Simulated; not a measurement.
# Structure of CrClO

CrClO in the orthorhombic space group Pmmn, with a = 3.124 Å, b = 3.818 Å and c = 7.400 Å. The picture shows the structure after relaxing cell and atoms with LDA.

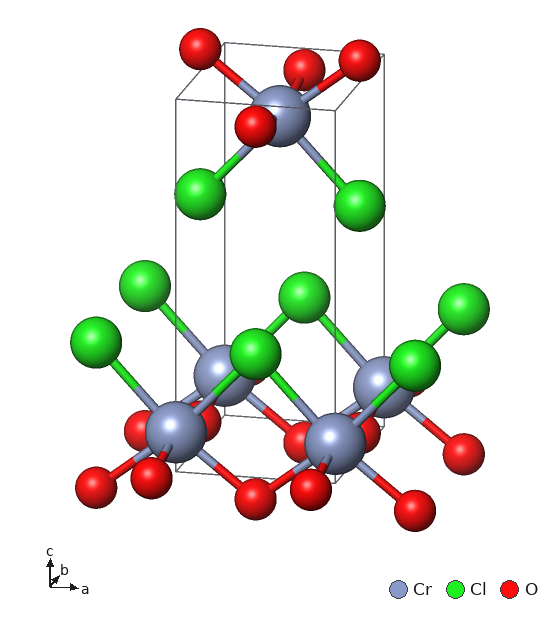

The frame is the conventional cell. Atoms beyond the cell are drawn where they complete the neighbours of those inside.

Each Cr has four O and two Cl neighbours, four at 1.94–1.98 Å and two at 2.28 Å. Each Cl is bound to two Cr. Each O is bound to four Cr. The bonds drawn link the atoms into layers; none run from one layer to the next.

With 2 formula units in a cell of 88.3 Å³ the density is 3.89 g/cm³.

The run (cell relaxation, LDA, spin-polarised, CrClO, 6 atoms, k-mesh 8×6×4, cutoff 420 eV) took 2 min on 4 threads of Arm Neoverse V2, shared host.
